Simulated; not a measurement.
**Run report: ZnCdAg2, single-point calculation**

System: ZnCdAg2 (4 atoms in the cell).
Method: DFT PBEsol, scalar-relativistic, plane waves, PAW, no spin polarisation.

The structure derives from a Materials Project entry. Figures and captions count atoms from 1; the log counts them from 0 in places.

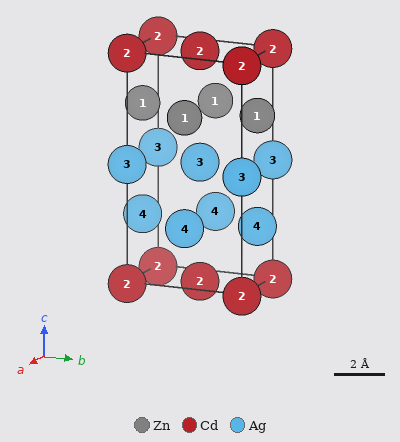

**Figure 1.** The structure (spheres-only view of the cell 2 times as large as that of the calculation, set on its symmetry axes, seen slightly off an axis; atoms are numbered from 1 in the order of the input).

Key numbers:

- outcome: converged
- space group (tolerance 0.01 Å): Cmm2 (35)
- electrons treated: 70
- free energy: −26509.1908 eV
- Fermi energy: 14.131 eV
- gap on the k-point mesh: none (metallic)
- pressure: −6.19 GPa
- largest force (length of the vector): 0.160 eV/Å
- hardware: 1 thread of Arm Neoverse N1, 98 GiB of memory available, shared host
- wall time: 95 s
- peak memory: 0.52 GiB

Remarks:

The cell is under a tension of 6.2 GPa at this level, so it is not at its equilibrium volume.

Input file:
```yaml
crystal:
  lattice:
    - [1.533127, -2.531614, 0.0]
    - [1.533127, 2.531614, 0.0]
    - [0.0, 0.0, 9.587025]
  atoms:
    - { symbol: Zn, position: [0.5, 0.5, 0.26066] }
    - { symbol: Cd, position: [0.0, 0.0, 0.007267] }
    - { symbol: Ag, position: [0.0, 0.0, 0.490498] }
    - { symbol: Ag, position: [0.5, 0.5, 0.741575] }
basis:
  ecutwfc: 420
  fft_grid_basis: typed
kpoints:
  mp_grid: { grid: [12, 12, 4] }
hamiltonian:
  xc: pbesol
  pseudopotentials: { kind: paw }
scf:
  occupations: { method: gaussian, width: 0.05 }
output:
  forces: true
  stress: true
  eigenvalues: true
  bader: true
  write_density: true
  volumetric_format: npy
```

Command:
```bash
dft run input.yaml --threads 1 --pin off --max-ram 2560MiB --backend cpu --events-out ev --progress --plain --runs-dir out
```

Output:
```
Engine: dft, aarch64-unknown-linux-gnu
Pseudopotentials: kind: paw
Pseudopotential: Zn, paw, valence charge 12, recommended cutoff 420 eV (normal), Zn.paw
Pseudopotential: Cd, paw, valence charge 20, recommended cutoff 420 eV (normal), Cd.paw
Pseudopotential: Ag, paw, valence charge 19, recommended cutoff 420 eV (normal), Ag.paw
Functional definition: PBEsol
  exchange = pbesol_x
  correlation = pbesol_c
Crystal: 4 atoms, lattice volume = 74.420 Å³
Basis set: ecut = 420 eV, 1429 PW (Γ), exchange–correlation on 40×40×144 points (8 copies of the dense FFT grid, shifted against one another)
Bands: 42, of which v1, the nominal top of the filled ones, is band 35 counted from 1 (34 counted from 0)
Symmetry: 4 space group operations
Space group: Cmm2 (ITA 35), of the structure as read, at distance tolerance 4.2e-5 Å
k-points: 129 of 576 (time reversal used)
Non-local potential: Zn, projectors of the file, l = 0: 2, l = 1: 2, l = 2: 3, l = 3: 1
Non-local potential: Cd, projectors of the file, l = 0: 3, l = 1: 2, l = 2: 2, l = 3: 1
Non-local potential: Ag, projectors of the file, l = 0: 3, l = 1: 2, l = 2: 2, l = 3: 1
PAW form: soft (Blöchl's): semilocal exchange-correlation on the pseudo side does not see the compensation charge
PAW frozen core: Zn, regenerated for the run's functional, and the local potential with it (the file was generated under x = pbe(κ = 0.804, μ = 0.2195149727645171), c = pbe(β = 0.06672455060314922))
PAW frozen core: Cd, regenerated for the run's functional, and the local potential with it (the file was generated under x = pbe(κ = 0.804, μ = 0.2195149727645171), c = pbe(β = 0.06672455060314922))
PAW frozen core: Ag, regenerated for the run's functional, and the local potential with it (the file was generated under x = pbe(κ = 0.804, μ = 0.2195149727645171), c = pbe(β = 0.06672455060314922))
PAW one-centre angular grid: Zn, 590 points (default); XC on 64 Gauss nodes
PAW one-centre angular grid: Cd, 590 points (default); XC on 64 Gauss nodes
PAW one-centre angular grid: Ag, 590 points (default); XC on 64 Gauss nodes
Initial density: superposition of atomic densities (neutral atoms: chi_scale 0, normalization atom), corrected by the library's trained network
Initial wavefunctions: pseudopotential atomic-orbital guess
Functional: x = pbesol(κ = 0.804, μ = 0.12345679012345678), c = pbesol(β = 0.046)
SCF iter   1: F=—  HF=-26509.201618 eV  |F-HF|=—  |Δ(HF+E_count)|=         —  Δρ=7.92e-3  dr2=4.48e-2  ethr=1.77e-3  ⟨swp⟩=6.4  Hψ=19570  notcnv=0  defer=22
preconditioner: auto → Kerker (q_TF=auto, 2.701 Å⁻¹)  [metal: Δε(μ)=0.016 eV  Ē_g=11.067 eV  σ=0.050 eV  W_gap=0.18  n_scr=26 (ndim 8)  ℏωp=29.2 eV  f_vac=0.000  D(μ)=1.51/eV (n_scr^D=4)]
SCF iter   2: F=—  HF=-26509.191568 eV  |F-HF|=—  |Δ(HF+E_count)|=   1.00e-2  Δρ=2.03e-3  dr2=3.11e-3  ethr=6.41e-5  ⟨swp⟩=2.0  Hψ=8688  notcnv=0  defer=233
SCF iter   3: F=—  HF=-26509.190878 eV  |F-HF|=—  |Δ(HF+E_count)|=   6.90e-4  Δρ=9.77e-4  dr2=6.56e-4  ethr=4.44e-6  ⟨swp⟩=2.0  Hψ=7242  notcnv=0  defer=233
SCF iter   4: F=—  HF=-26509.190809 eV  |F-HF|=—  |Δ(HF+E_count)|=   6.86e-5  Δρ=4.70e-4  dr2=1.74e-4  ethr=9.38e-7  ⟨swp⟩=2.0  Hψ=6104  notcnv=0  defer=233
SCF iter   5: F=—  HF=-26509.190760 eV  |F-HF|=—  |Δ(HF+E_count)|=   4.91e-5  Δρ=1.21e-4  dr2=5.99e-5  ethr=2.49e-7  ⟨swp⟩=2.2  Hψ=7085  notcnv=0  defer=233
SCF iter   6: F=—  HF=-26509.190762 eV  |F-HF|=—  |Δ(HF+E_count)|=   2.32e-6  Δρ=6.13e-5  dr2=1.36e-5  ethr=8.56e-8  ⟨swp⟩=1.0  Hψ=5181  notcnv=0  defer=233
SCF iter   7: F=—  HF=-26509.190761 eV  |F-HF|=—  |Δ(HF+E_count)|=   1.86e-6  Δρ=2.41e-5  dr2=1.72e-6  ethr=1.95e-8  ⟨swp⟩=1.1  Hψ=5189  notcnv=0  defer=233
SCF iter   8: F=—  HF=-26509.190760 eV  |F-HF|=—  |Δ(HF+E_count)|=   1.21e-7  Δρ=1.41e-5  dr2=1.77e-7  ethr=2.46e-9  ⟨swp⟩=2.3  Hψ=7588  notcnv=0  defer=233
SCF iter   9: F=-26509.190760 eV  HF=-26509.190760 eV  |F-HF|=1.59e-9  |Δ(HF+E_count)|=   3.13e-8  Δρ=2.09e-6  dr2=4.16e-9  ethr=1.43e-10  ⟨swp⟩=8.5  Hψ=22211  notcnv=0
SCF 1 converged in 9 iterations: F = -26509.190760 eV  dr2 = 4.16e-9
  greatest PAW one-centre occupation: 1.001 electrons in one spin orbital (limit 2), on the Ag atom at site 2 (counted from 0), in its partial waves of l = 0
SCF converged after 9 iterations
Free energy (F): -26509.190760 eV
Harris-Foulkes:  -26509.190760 eV  (|F-HF|=1.59e-9)
Internal energy: -26509.188962 eV  (E = F + TS)
E sigma→0 (E₀):  -26509.189861 eV
Entropy (-TS):   -0.001798 eV (-0.450 meV/atom)
Fermi energy:    14.131095 eV
--- Per-component energies (eV) ---
  E_band       = -905.632164
  E_kinetic    = 1687.274231
  E_local      = -9495.415340  (includes V_loc(G=0)·N_el)
  E_nonlocal   = 813.821666
  E_hartree    = 4291.428373
  E_xc         = -677.367355
  E_vxc        = -740.698451  (∫ρ·V_xc dr)
  E_paw        = -13470.910603  (= ΣΔE_a)
  E_vpaw       = -1753.470599  (= ΣTr[D̂ρ^β])
  E_aug_tail   = 0.000249  (compensation charges beyond the density's cutoff)
  E_ewald      = -9659.804976
  E_core_change = 1.784793  (= ΣΔE_core)
  E_smearing   = -0.001798  (= −TS)
  E_closure    = 0.000000  (closes the sum)
  Σ components = -26509.190760   (vs F -26509.190760, Δ=0.00e0)
--- Forces (eV/Å), atoms counted from 1 ---
  atom   1  Zn     0.00000000     0.00000000     0.11399343
  atom   2  Cd     0.00000000     0.00000000    -0.15965464
  atom   3  Ag     0.00000000     0.00000000     0.03200258
  atom   4  Ag     0.00000000     0.00000000     0.01362954
  max |Σ_I F_I| component: 2.91e-5 eV/Å
--- Stress (GPa, compression-positive) ---
       -5.696153       0.000000       0.000000
        0.000000      -7.308890       0.000000
        0.000000       0.000000      -5.579559
  P = ⅓ Tr σ = -6.1949 GPa (-61.949 kbar)
--- Band table (eV; the first three rows and the last of 129) ---
  k-point 0: bands = ["-88.8195", "-77.8698", "-77.7109", "-49.8856", "-49.8796", "-49.8787", "-41.4069", "-41.3302", "-41.2875", "-41.2294", "-41.1657", "-41.1447", "4.4320", "4.8258", "5.0581", "5.3281", "5.4938", "5.6281", "6.5402", "6.8139", "6.8987", "7.0352", "7.1100", "7.4163", "7.8627", "8.5188", "9.1992", "9.3057", "9.6054", "9.7999", "9.8183", "9.9259", "10.3352", "10.5920", "10.8057", "12.7644", "15.1546", "22.6727", "23.3237", "26.3951", "26.8600", "28.4459"]
  k-point 1: bands = ["-88.8195", "-77.8698", "-77.7109", "-49.8856", "-49.8796", "-49.8787", "-41.4069", "-41.3302", "-41.2875", "-41.2294", "-41.1657", "-41.1447", "4.4320", "4.8258", "5.0599", "5.3834", "5.4941", "5.6281", "6.5335", "6.8139", "6.8968", "6.9772", "7.0341", "7.1100", "8.1490", "8.6852", "9.3058", "9.4448", "9.6053", "9.8098", "9.8230", "9.9408", "10.3353", "10.5918", "10.8014", "11.8647", "16.2414", "20.6251", "25.4454", "26.4701", "26.9130", "28.2393"]
  k-point 2: bands = ["-88.8195", "-77.8698", "-77.7109", "-49.8856", "-49.8796", "-49.8787", "-41.4069", "-41.3302", "-41.2875", "-41.2294", "-41.1657", "-41.1447", "4.4321", "4.8258", "5.0614", "5.4511", "5.4944", "5.6281", "6.5117", "6.7241", "6.8138", "6.8996", "7.0329", "7.1100", "8.2167", "8.7926", "9.3058", "9.6053", "9.7509", "9.8278", "9.8765", "10.3354", "10.4437", "10.5917", "10.6567", "10.7970", "17.7134", "18.9032", "26.5553", "26.9768", "27.2777", "28.0513"]
  k-point 128: bands = ["-88.8150", "-77.8619", "-77.7030", "-49.9410", "-49.8960", "-49.8726", "-41.3949", "-41.3781", "-41.3566", "-41.2350", "-41.2199", "-41.1920", "4.2754", "4.7217", "5.2896", "5.3544", "5.9975", "6.5267", "6.6846", "6.9070", "6.9399", "7.2804", "8.3092", "8.4307", "8.5443", "9.4741", "9.4844", "9.7837", "10.3928", "10.5611", "10.9741", "11.1586", "12.5618", "12.7531", "13.3536", "14.9326", "16.7165", "16.7327", "17.1271", "17.6498", "21.3747", "22.9164"]
--- Bader charges: 4 sites ---
  site symbol  charge [e]  shift [e]
     0     Zn      0.1100     0.0007
     1     Cd      0.0564     0.0000
     2     Ag     -0.0901     0.0007
     3     Ag     -0.0762     0.0000
  estimated error of the sums over rays = 3.5e-4 e
```

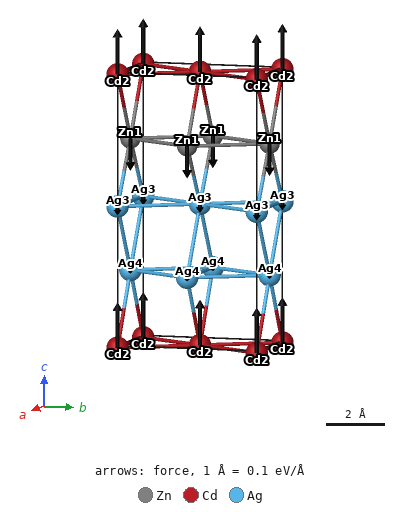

**Figure 2.** Forces on the atoms as black arrows (ball-and-stick view of the cell 2 times as large as that of the calculation, set on its symmetry axes, seen slightly off an axis; atoms are numbered from 1 in the order of the input). The largest act on Cd2 (0.16 eV/Å); Zn1 (0.11 eV/Å). The geometry is not a stationary point of this energy.

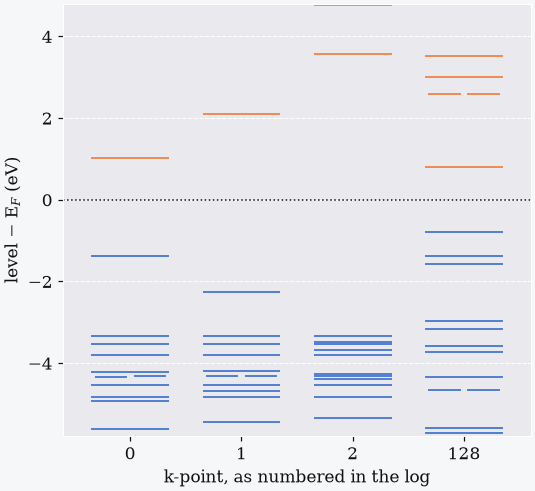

**Figure 3.** Kohn–Sham levels near the Fermi level (dotted) at the few k-points that the log prints; levels within 0.02 eV of each other stand side by side. The system is metallic on the full mesh.
